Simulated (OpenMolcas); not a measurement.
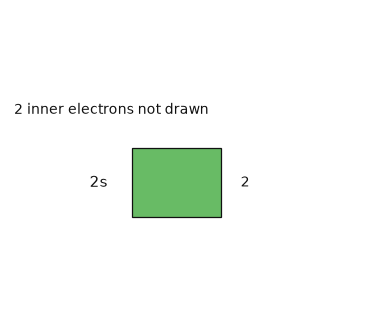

Fig. 1: The outer shells of the leading configuration of the lowest level: a box for each of the 2l + 1 orbitals, shaded by the share of the shell that is filled, with the electron count at the right.

# Run report: Be, multiconfigurational calculation

System: Be.
Method: state-averaged SS-CASPT2, IPEA shift 0, real shift 0.4 hartree, closed shells 1s correlated, active space 2 electrons in the shells 2s 2p, basis ANO-R2, X2C scalar Hamiltonian, spin-orbit coupling by RASSI with atomic mean-field integrals (OpenMolcas).

### The input
```
&GATEWAY
Coord
1

Be 0.0 0.0 0.0
Basis=ANO-R2
Group=XYZ
NoMove
AngMom=0.0 0.0 0.0
AMFI
&SEWARD
&RASSCF
FileOrb=start.orb
Symmetry=1
Spin=3
nActEl=2 0 0
Inactive=1 0
Ras2=1 3
CIRoot=3 3 1
SDav=3
CIMx=300
Iter=120 100
PrWF=0.3
OrbListing=Nothing
MaxOrb=0
Atom
>>> COPY $Project.JobIph JOB001
&RASSCF
FileOrb=start.orb
Symmetry=1
Spin=1
nActEl=2 0 0
Inactive=1 0
Ras2=1 3
CIRoot=1 1 1
SDav=7
CIMx=300
Iter=120 100
PrWF=0.3
OrbListing=Nothing
MaxOrb=0
Atom
>>> COPY $Project.JobIph JOB002
&RASSCF
FileOrb=start.orb
Symmetry=2
Spin=3
nActEl=2 0 0
Inactive=1 0
Ras2=1 3
CIRoot=3 3 1
SDav=3
CIMx=300
Iter=120 100
PrWF=0.3
OrbListing=Nothing
MaxOrb=0
Atom
>>> COPY $Project.JobIph JOB003
&RASSCF
FileOrb=start.orb
Symmetry=2
Spin=1
nActEl=2 0 0
Inactive=1 0
Ras2=1 3
CIRoot=3 3 1
SDav=3
CIMx=300
Iter=120 100
PrWF=0.3
OrbListing=Nothing
MaxOrb=0
Atom
>>> COPY $Project.JobIph JOB004
&RASSI
NrOfJobIphs=4 3 1 3 3
1 2 3
1
1 2 3
1 2 3
IphNames
JOB001
JOB002
JOB003
JOB004
EJob
SpinOrbit
DIPRint=1.0
SOCoupling=1000.0
Subsets=2
MEES
Property=10
'ANGMOM' 1 'ANGMOM' 2 'ANGMOM' 3 'MLTPL  1' 1 'MLTPL  1' 2 'MLTPL  1' 3
'AMFI' 1 'AMFI' 2 'AMFI' 3 'MLTPL  2' 6
SOProperty=3
'ANGMOM' 1 'ANGMOM' 2 'ANGMOM' 3
>>> COPY JOB001 $Project.JobIph
&CASPT2
Multistate=3 1 2 3
Frozen=0 0
IPEA=0.0
Shift=0.4
MaxIter=60
WThr=0.0 0.3 0.05
PrWF=0.5
NoMix
>>> COPY JOB002 $Project.JobIph
&CASPT2
Multistate=1 1
Frozen=0 0
IPEA=0.0
Shift=0.4
MaxIter=60
WThr=0.0 0.3 0.05
PrWF=0.5
NoMix
>>> COPY JOB003 $Project.JobIph
&CASPT2
Multistate=3 1 2 3
Frozen=0 0
IPEA=0.0
Shift=0.4
MaxIter=60
WThr=0.0 0.3 0.05
PrWF=0.5
NoMix
>>> COPY JOB004 $Project.JobIph
&CASPT2
Multistate=3 1 2 3
Frozen=0 0
IPEA=0.0
Shift=0.4
MaxIter=60
WThr=0.0 0.3 0.05
PrWF=0.5
NoMix
```

The file start.orb holds starting orbitals from an earlier step. A driver script formed the levels outside the program, from RASSI's spin-orbit matrix and the CASPT2 energies (for multi-state variants, the effective Hamiltonian), averaged over the components of each term or state. The log and the time are those of the CASPT2 step.

Run as:
```bash
OMP_NUM_THREADS=1 MOLCAS_MEM=2252 MOLCAS_PROJECT=a pymolcas a.inp > a.log  # once for each step of the input, in one work folder
```

### The program's output (extracts)
```
--- CASPT2 ---
Orbital specifications:
      -----------------------

      Symmetry species                           1   2
                                                ag  au
      Frozen orbitals                            0   0
      Inactive orbitals                          1   0
      Active orbitals                            1   3
      Secondary orbitals                         7   6
      Deleted orbitals                           0   0
      Number of basis functions                  9   9
Type of calculation                        MS-CASPT2
      Fock operator                              state-specific
      IPEA shift                                 0.00
      Real shift                                 0.40
      Imaginary shift                            0.00
      The input orbitals will be transformed to quasi-canonical
Reference energy:         -14.3320816305
      E2 (Non-variational):      -0.0379187390
      Shift correction:          -0.0019766131
      E2 (Variational):          -0.0398953521
      Total energy:             -14.3719769826
      Residual norm:              0.0000000468
      Reference weight:           0.99508
      Contributions to the CASPT2 correlation energy
      Active & Virtual Only:         -0.0047793750
      One Inactive Excited:          -0.0022457589
      Two Inactive Excited:          -0.0308936051
Reference energy:         -14.3320816305
      E2 (Non-variational):      -0.0379187390
      Shift correction:          -0.0019766131
      E2 (Variational):          -0.0398953521
      Total energy:             -14.3719769826
      Residual norm:              0.0000000468
      Reference weight:           0.99508
      Contributions to the CASPT2 correlation energy
      Active & Virtual Only:         -0.0047793750
      One Inactive Excited:          -0.0022457589
      Two Inactive Excited:          -0.0308936051
::    CASPT2 Root  1     Total energy:    -14.37197698
::    CASPT2 Root  2     Total energy:    -14.37197698
::    CASPT2 Root  3     Total energy:    -14.37197698
::    MS-CASPT2 Root  1     Total energy:    -14.37197698
::    MS-CASPT2 Root  2     Total energy:    -14.37197698
::    MS-CASPT2 Root  3     Total energy:    -14.37197698
--- CASPT2 ---
Orbital specifications:
      -----------------------

      Symmetry species                           1   2
                                                ag  au
      Frozen orbitals                            0   0
      Inactive orbitals                          1   0
      Active orbitals                            1   3
      Secondary orbitals                         7   6
      Deleted orbitals                           0   0
      Number of basis functions                  9   9
Type of calculation                        SS-CASPT2
      Fock operator                              state-specific
      IPEA shift                                 0.00
      Real shift                                 0.40
      Imaginary shift                            0.00
      The input orbitals will be transformed to quasi-canonical
Reference energy:         -14.6183487394
      E2 (Non-variational):      -0.0336352465
      Shift correction:          -0.0008512156
      E2 (Variational):          -0.0344864621
      Total energy:             -14.6528352015
      Residual norm:              0.0000008565
      Reference weight:           0.99788
      Contributions to the CASPT2 correlation energy
      Active & Virtual Only:         -0.0010847719
      One Inactive Excited:          -0.0025271384
      Two Inactive Excited:          -0.0300233361
::    CASPT2 Root  1     Total energy:    -14.65283520
--- CASPT2 ---
Orbital specifications:
      -----------------------

      Symmetry species                           1   2
                                                ag  au
      Frozen orbitals                            0   0
      Inactive orbitals                          1   0
      Active orbitals                            1   3
      Secondary orbitals                         7   6
      Deleted orbitals                           0   0
      Number of basis functions                  9   9
Type of calculation                        MS-CASPT2
      Fock operator                              state-specific
      IPEA shift                                 0.00
      Real shift                                 0.40
      Imaginary shift                            0.00
      The input orbitals will be transformed to quasi-canonical
Reference energy:         -14.5112856851
      E2 (Non-variational):      -0.0362081900
      Shift correction:          -0.0017309245
      E2 (Variational):          -0.0379391145
      Total energy:             -14.5492247996
      Residual norm:              0.0000001190
      Reference weight:           0.99569
      Contributions to the CASPT2 correlation energy
      Active & Virtual Only:         -0.0034947296
      One Inactive Excited:          -0.0024398998
      Two Inactive Excited:          -0.0302735607
Reference energy:         -14.5112856851
      E2 (Non-variational):      -0.0362081900
      Shift correction:          -0.0017309245
      E2 (Variational):          -0.0379391145
      Total energy:             -14.5492247996
      Residual norm:              0.0000001190
      Reference weight:           0.99569
      Contributions to the CASPT2 correlation energy
      Active & Virtual Only:         -0.0034947296
      One Inactive Excited:          -0.0024398998
      Two Inactive Excited:          -0.0302735607
::    CASPT2 Root  1     Total energy:    -14.54922480
::    CASPT2 Root  2     Total energy:    -14.54922480
::    CASPT2 Root  3     Total energy:    -14.54922480
::    MS-CASPT2 Root  1     Total energy:    -14.54922480
::    MS-CASPT2 Root  2     Total energy:    -14.54922480
::    MS-CASPT2 Root  3     Total energy:    -14.54922480
--- CASPT2 ---
Orbital specifications:
      -----------------------

      Symmetry species                           1   2
                                                ag  au
      Frozen orbitals                            0   0
      Inactive orbitals                          1   0
      Active orbitals                            1   3
      Secondary orbitals                         7   6
      Deleted orbitals                           0   0
      Number of basis functions                  9   9
Type of calculation                        MS-CASPT2
      Fock operator                              state-specific
      IPEA shift                                 0.00
      Real shift                                 0.40
      Imaginary shift                            0.00
      The input orbitals will be transformed to quasi-canonical
Reference energy:         -14.3703632256
      E2 (Non-variational):      -0.0539056435
      Shift correction:          -0.0073993991
      E2 (Variational):          -0.0613050425
      Total energy:             -14.4316682681
      Residual norm:              0.0000000579
      Reference weight:           0.98184
      Contributions to the CASPT2 correlation energy
      Active & Virtual Only:         -0.0203840741
      One Inactive Excited:          -0.0032556106
      Two Inactive Excited:          -0.0302659588
Reference energy:         -14.3703632256
      E2 (Non-variational):      -0.0539056435
      Shift correction:          -0.0073993991
      E2 (Variational):          -0.0613050425
      Total energy:             -14.4316682681
      Residual norm:              0.0000000579
      Reference weight:           0.98184
      Contributions to the CASPT2 correlation energy
      Active & Virtual Only:         -0.0203840741
      One Inactive Excited:          -0.0032556106
      Two Inactive Excited:          -0.0302659588
::    CASPT2 Root  1     Total energy:    -14.43166827
::    CASPT2 Root  2     Total energy:    -14.43166827
::    CASPT2 Root  3     Total energy:    -14.43166827
::    MS-CASPT2 Root  1     Total energy:    -14.43166827
::    MS-CASPT2 Root  2     Total energy:    -14.43166827
::    MS-CASPT2 Root  3     Total energy:    -14.43166827
```

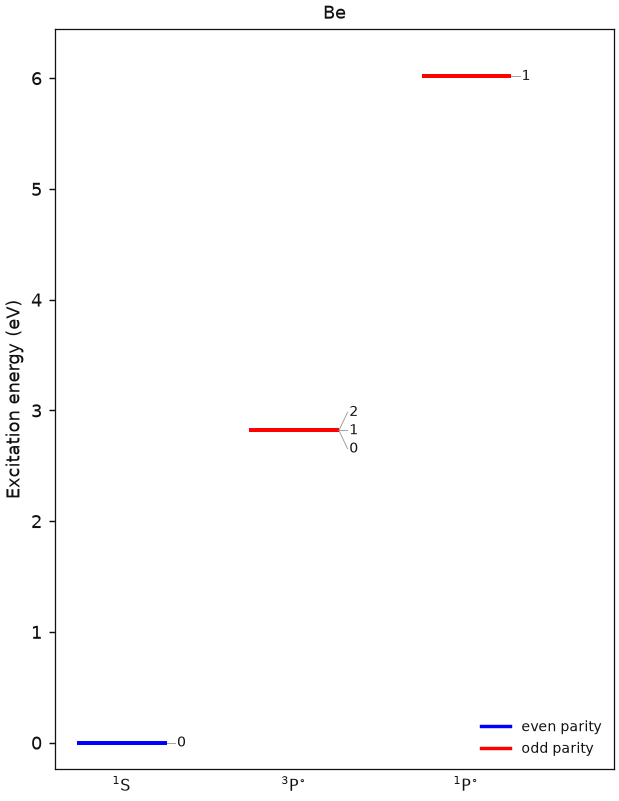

Fig. 2: Level diagram of the Be atom. The lowest level is 2s² ¹S₀. The first excited level, 2s 2p ³P°₀, lies at 2.82 eV. It is also the lowest level of opposite parity. The leading LS term holds 100 % of a level on average.

```csv
Configuration,Level,E (eV),Landé g
2s²,¹S₀,0,–
2s 2p,³P°₀,2.819,–
2s 2p,³P°₁,2.819,1.501
2s 2p,³P°₂,2.820,1.501
2s 2p,¹P°₁,6.018,1.000
```

### Key numbers

| quantity | value |
| --- | --- |
| outcome | converged |
| lowest level | 2s² ¹S₀ |
| first excited level | 2s 2p ³P°₀, 22,738 cm⁻¹ (measured: 21,978) |
| energy of the lowest spin-free term | −14.65284 hartree |
| energy of the lowest spin-orbit level | −14.65284 hartree |
| CASPT2 correlation energy | −0.0345 hartree |
| largest spread among components of a term | 0.0 cm⁻¹ |
| lowest reference weight | 0.982 |
| hardware | 1 thread of Arm Neoverse V1, 24 GiB of memory available, shared host |
| wall time | 1.6 s |

### Notes

The run is of multi-state type; this report uses its single-state energies. To bear in mind: only configurations of the active space are included.
